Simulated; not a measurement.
This input was run:

```
crystal:
  lattice:
    - [5.819492, 0.0, 0.0]
    - [2.909746, -6.706345, 0.0]
    - [0.0, 0.0, -5.684715]
  atoms:
    - { symbol: I, position: [0.7445, 0.511, 0.75] }
    - { symbol: I, position: [0.2555, 0.489, 0.25] }
    - { symbol: O, position: [0.247, 0.0, 0.0] }
    - { symbol: O, position: [0.753, 0.0, 0.5] }
    - { symbol: O, position: [0.753, 0.0, 0.0] }
    - { symbol: O, position: [0.247, 0.0, 0.5] }
    - { symbol: Sr, position: [0.405, 0.19, 0.75] }
    - { symbol: Sr, position: [0.595, 0.81, 0.25] }
    - { symbol: Bi, position: [0.0739, 0.8522, 0.75] }
    - { symbol: Bi, position: [0.9261, 0.1478, 0.25] }
  symmetry: { tolerance: 0.0003 }
kpoints:
  mp_grid: { grid: [5, 4, 5], shift: [0, 0, 0] }
  band_path:
    path:
      - [0.0, 0.0, 0.0]
      - [0.5, 0.0, 0.0]
      - [0.5, 0.0, -0.5]
      - [0.0, 0.0, -0.5]
      - [0.0, -0.5, -0.5]
    npoints: 13
magnetization:
  spin_polarized: false
scf:
  occupations: { method: fermi_dirac, width: 0.0838 }
  lower_state_search: "off"
  max_iter: 200
hamiltonian:
  pseudopotentials: { kind: paw }
  xc: pbe
basis:
  ecutwfc: 420
  fft_grid_basis: typed
output:
  forces: true
  stress: true
  eigenvalues: true
  bader: true
  populations: true
  elf: true
  write_potential: true
  volumetric_format: npy
  dos:
    e_range: [-12, 8]
    de: 0.05
    projected: { site_lists: { Bi: [Bi], I: [I], O: [O], Sr: [Sr] } }
checkpoint:
  read: saved_state
```

Predict the main features of the density of states.

There is a gap; over the k points computed it is 2.86 eV. By projected weight, the top eV of the valence band is O 2p (45 %) and I 5p (45 %); the bottom eV of the conduction band is Bi 6p (60 %) and O 2p (20 %). The tallest peak in the window is at −2.4 eV; by projected weight it is O 2p (55 %) and I 5p (40 %).

The atoms aren't at rest in this cell (largest force 1.0 eV/Å), so the relaxed material can differ. Spin-orbit coupling is left out, which matters for Bi and I.

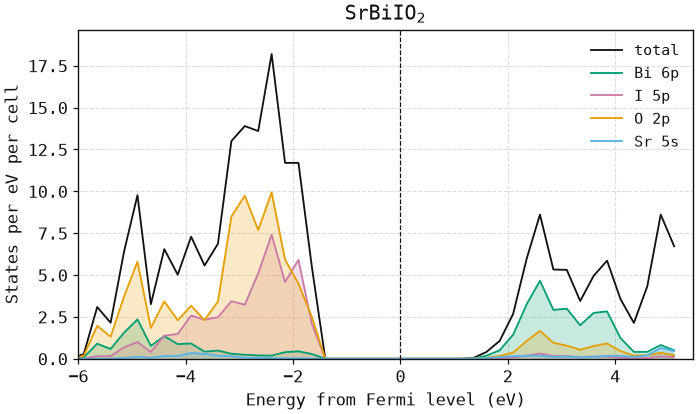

Density of states. Energies are counted from the Fermi level. The partial curves are projected on Löwdin-orthogonalised atomic shells; they sum to less than the total at higher energies, where shells without a projector contribute.

Cost: the calculation behind this (10 atoms in its input) took 1.9 min of wall time on one thread (processor not recorded). The program was a development build.
